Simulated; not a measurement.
## Run report: TaN, single-point calculation

System: TaN (P6₃mc, 4 atoms in the cell).
Method: DFT r2SCAN, scalar-relativistic, plane waves, PAW, no spin polarisation.

The structure derives from an entry of the Crystallography Open Database. Figures and captions count atoms from 1; the log counts them from 0 in places.

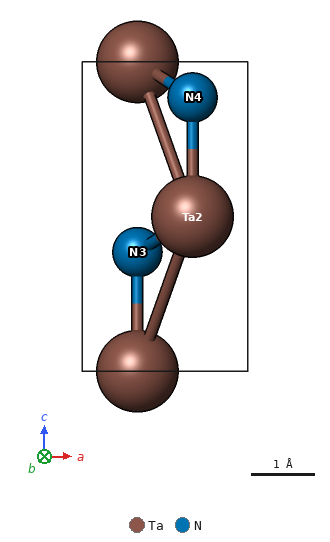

**Figure 1.** The structure (ball-and-stick view of the cell of the calculation, along the b axis; atoms are numbered from 1 in the order of the input). An atom can appear more than once, as a periodic image.

Input
```yaml
crystal:
  lattice:
    - [3.05, 0.0, 0.0]
    - [-1.525, 2.6413774815, 0.0]
    - [0.0, 0.0, 4.94]
  atoms:
    - { symbol: Ta, position: [0.3333333333, 0.6666666667, 0.0] }
    - { symbol: Ta, position: [0.6666666667, 0.3333333333, 0.5] }
    - { symbol: "N", position: [0.3333333333, 0.6666666667, 0.385] }
    - { symbol: "N", position: [0.6666666667, 0.3333333333, 0.885] }
basis:
  ecutwfc: 500
kpoints:
  mp_grid: { grid: [6, 6, 4] }
hamiltonian:
  xc: r2scan
scf:
  occupations: { method: gaussian, width: 0.1 }
output:
  forces: true
  stress: true
  eigenvalues: true
```

Command:
```bash
dft run input.yaml --threads 2 --pin off --max-ram 5120MiB --backend cpu --events-out ev --progress --plain --runs-dir out
```

Output
```
Engine: dft, x86_64-unknown-linux-gnu
Pseudopotentials: kind: paw
Pseudopotential: Ta, paw, valence charge 13, recommended cutoff 500 eV (meta_gga), Ta.paw
Pseudopotential: N, paw, valence charge 5, recommended cutoff 500 eV (meta_gga), N.paw
Functional definition: r2SCAN
  parameter k0 = 0.174
  parameter k1 = 0.065
  parameter a1 = 4.9479
  exchange = r2scan_x(k0 = k0, k1 = k1, a1 = a1)
  correlation = r2scan_c
Crystal: 4 atoms, lattice volume = 39.798 Å³
Basis set: ecut = 500 eV, 1015 PW (Γ), exchange–correlation on 96×96×160 points (64 copies of the dense FFT grid, shifted against one another)
Bands: 22, of which v1, the nominal top of the filled ones, is band 18 counted from 1 (17 counted from 0)
Symmetry: 12 space group operations
Space group: P63mc (ITA 186), of the structure as read, at distance tolerance 3.4e-5 Å
k-points: 21 of 144 (time reversal used)
Non-local potential: Ta, projectors of the file, l = 0: 3, l = 1: 2, l = 2: 2, l = 3: 1
Non-local potential: N, projectors of the file, l = 0: 2, l = 1: 2, l = 2: 1
PAW form: soft (Blöchl's): semilocal exchange-correlation on the pseudo side does not see the compensation charge
PAW frozen core: Ta, regenerated for the run's functional (the file was generated under x = pbe(κ = 0.804, μ = 0.2195149727645171), c = pbe(β = 0.06672455060314922))
PAW frozen core: N, regenerated for the run's functional (the file was generated under x = pbe(κ = 0.804, μ = 0.2195149727645171), c = pbe(β = 0.06672455060314922))
PAW one-centre angular grid: Ta, 590 points (default); XC on 160 Gauss nodes
PAW one-centre angular grid: N, 302 points (default); XC on 160 Gauss nodes
Initial density: superposition of atomic densities (neutral atoms: chi_scale 0, normalization atom), corrected by the library's trained network
Initial wavefunctions: pseudopotential atomic-orbital guess
Functional: x = r2scan, c = r2scan; τ floored in thin density (d = 2e-4 eV/Å³)
SCF iter   1: F=—  HF=-20656.321945 eV  |F-HF|=—  |Δ(HF+E_count)|=         —  Δρ=2.39e-2  dr2=1.86e-1  dr2_τ=5.68e-1  ethr=1.77e-3  ⟨swp⟩=5.7  Hψ=2171  notcnv=0
preconditioner: auto → none  [insulator: Δε(μ)=0.348 eV  Ē_g=10.783 eV  σ=0.100 eV  W_gap=0.82  n_scr=10 (ndim 8)  ℏωp=26.3 eV  f_vac=0.000  D(μ)=1.54/eV (n_scr^D=10)  ε∞_Penn≈7.0]
SCF iter   2: F=—  HF=-20656.460502 eV  |F-HF|=—  |Δ(HF+E_count)|=   1.39e-1  Δρ=1.35e-2  dr2=6.59e-2  dr2_τ=2.08e-2  ethr=5.17e-4  ⟨swp⟩=2.1  Hψ=923  notcnv=0  defer=2
SCF iter   3: F=—  HF=-20656.445918 eV  |F-HF|=—  |Δ(HF+E_count)|=   1.46e-2  Δρ=4.90e-3  dr2=3.97e-3  dr2_τ=3.36e-4  ethr=1.83e-4  ⟨swp⟩=2.0  Hψ=732  notcnv=0  defer=2
SCF iter   4: F=—  HF=-20656.449271 eV  |F-HF|=—  |Δ(HF+E_count)|=   3.35e-3  Δρ=1.41e-3  dr2=8.54e-4  dr2_τ=9.77e-5  ethr=1.10e-5  ⟨swp⟩=2.4  Hψ=794  notcnv=0  defer=2
SCF iter   5: F=—  HF=-20656.449078 eV  |F-HF|=—  |Δ(HF+E_count)|=   1.93e-4  Δρ=3.53e-4  dr2=4.86e-5  dr2_τ=2.19e-6  ethr=2.37e-6  ⟨swp⟩=2.0  Hψ=640  notcnv=0  defer=2
SCF iter   6: F=—  HF=-20656.449067 eV  |F-HF|=—  |Δ(HF+E_count)|=   1.06e-5  Δρ=4.24e-5  dr2=4.96e-7  dr2_τ=4.27e-8  ethr=1.35e-7  ⟨swp⟩=2.0  Hψ=672  notcnv=0  defer=2
SCF iter   7: F=-20656.449067 eV  HF=-20656.449067 eV  |F-HF|=3.61e-9  |Δ(HF+E_count)|=   2.80e-7  Δρ=1.33e-5  dr2=4.32e-8  dr2_τ=4.08e-9  ethr=2.78e-10  ⟨swp⟩=6.4  Hψ=2198  notcnv=0
SCF 1 converged in 7 iterations: F = -20656.449067 eV  dr2 = 4.32e-8
  greatest PAW one-centre occupation: 0.998 electrons in one spin orbital (limit 2), on the Ta atom at site 1 (counted from 0), in its partial waves of l = 0
SCF converged after 7 iterations
Free energy (F): -20656.449067 eV
Harris-Foulkes:  -20656.449067 eV  (|F-HF|=3.61e-9)
Internal energy: -20656.441153 eV  (E = F + TS)
E sigma→0 (E₀):  -20656.445110 eV
Entropy (-TS):   -0.007914 eV (-1.978 meV/atom)
Fermi energy:    22.687285 eV
--- Per-component energies (eV) ---
  E_band       = -78.896968
  E_kinetic    = 1047.510948
  E_local      = -1349.075885  (includes V_loc(G=0)·N_el)
  E_nonlocal   = 133.708909
  E_hartree    = 489.526224
  E_xc         = -540.541817
  E_vxc        = -630.703796  (∫ρ·V_xc dr)
  E_paw        = -17113.683344  (= ΣΔE_a)
  E_vpaw       = -292.400458  (= ΣTr[D̂ρ^β])
  E_aug_tail   = 0.000231  (compensation charges beyond the density's cutoff)
  E_vtau       = 33.009518  (kinetic-family band-sum trace: ∫τ·v_τ [+ j·A + Jᵃ·Aᵃ] dr)
  E_ewald      = -3322.314729
  E_core_change = -1.571690  (= ΣΔE_core)
  E_smearing   = -0.007914  (= −TS)
  E_closure    = 0.000000  (closes the sum)
  Σ components = -20656.449067   (vs F -20656.449067, Δ=0.00e0)
--- Forces (eV/Å), atoms counted from 1 ---
  atom   1  Ta     0.00000000    -0.00000000     2.28195774
  atom   2  Ta     0.00000000     0.00000000     2.28195774
  atom   3  N     -0.00000000    -0.00000000    -2.28187767
  atom   4  N     -0.00000000     0.00000000    -2.28187767
  max |Σ_I F_I| component: 1.60e-4 eV/Å
--- Stress (GPa, compression-positive) ---
      142.988626      -0.000000       0.000000
        0.000000     142.988626       0.000000
        0.000000       0.000000     117.368252
  P = ⅓ Tr σ = 134.4485 GPa (1344.485 kbar)
--- Band table (eV; the first three rows and the last of 21) ---
  k-point 0: bands = ["-47.5137", "-47.4096", "-14.7105", "-13.5269", "-13.5269", "-13.3281", "-13.3281", "-13.2908", "2.3436", "3.9279", "13.4294", "13.4294", "13.7799", "14.4325", "14.4325", "14.7679", "21.9919", "21.9919", "22.4190", "24.9903", "25.5610", "25.5610"]
  k-point 1: bands = ["-47.4986", "-47.4250", "-14.5226", "-13.5222", "-13.4982", "-13.4982", "-13.3576", "-13.3576", "2.7049", "3.8362", "13.4121", "13.5296", "13.5296", "14.0404", "14.2323", "14.2323", "22.5827", "22.5827", "23.2427", "25.3773", "25.3773", "25.4570"]
  k-point 2: bands = ["-47.4619", "-47.4619", "-14.0439", "-14.0439", "-13.4283", "-13.4283", "-13.4283", "-13.4283", "3.4103", "3.4103", "13.2307", "13.2307", "13.8324", "13.8324", "13.8324", "13.8324", "24.0684", "24.0684", "24.0684", "24.0684", "24.7023", "24.7023"]
  k-point 20: bands = ["-47.3863", "-47.3863", "-14.6337", "-14.6337", "-14.0557", "-14.0557", "-13.5764", "-13.5764", "4.9671", "4.9671", "13.5663", "13.5663", "14.7193", "14.7193", "16.2207", "16.2207", "20.6671", "20.6671", "24.8694", "24.8694", "25.9112", "25.9112"]
```

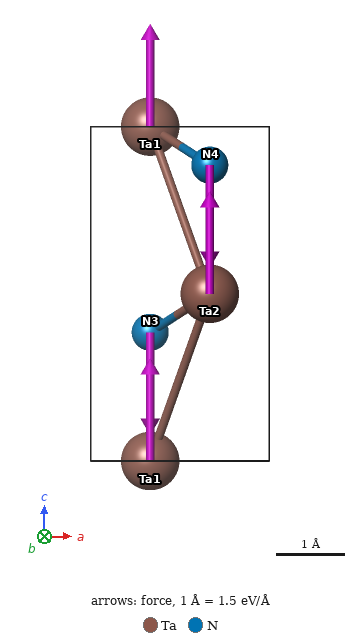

**Figure 2.** Forces on the atoms as pink arrows (ball-and-stick view of the cell of the calculation, along the b axis; atoms are numbered from 1 in the order of the input). The largest act on Ta1, Ta2 (2.28 eV/Å); N3, N4 (2.28 eV/Å). The geometry is not a stationary point of this energy.

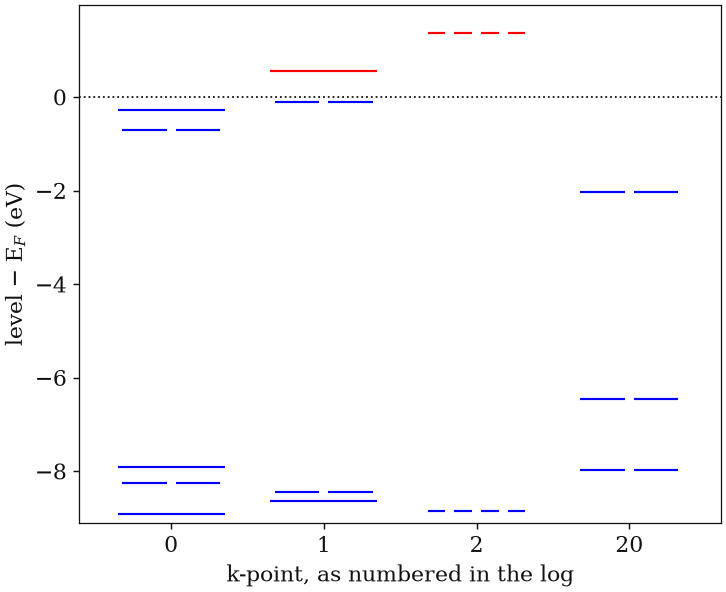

**Figure 3.** Kohn–Sham levels near the Fermi level (dotted) at the few k-points that the log prints; levels within 0.02 eV of each other stand side by side. The system is metallic on the full mesh.

Results in brief

| quantity | value |
| --- | --- |
| outcome | converged |
| space group (tolerance 0.01 Å) | P6₃mc (186) |
| electrons treated | 36 |
| free energy | −20656.4491 eV |
| Fermi energy | 22.687 eV |
| gap on the k-point mesh | none (metallic) |
| pressure | 134.45 GPa |
| largest force (length of the vector) | 2.282 eV/Å |
| hardware | 2 threads of AMD EPYC (Zen 3), 24 GiB of memory available, shared host |
| wall time | 1.7 s (CPU time 3.2 s) |
| peak memory | 0.48 GiB |

Remarks

Spin–orbit coupling is left out, which matters for Ta. The cell is under a pressure of 134 GPa at this level, so it is not at its equilibrium volume.
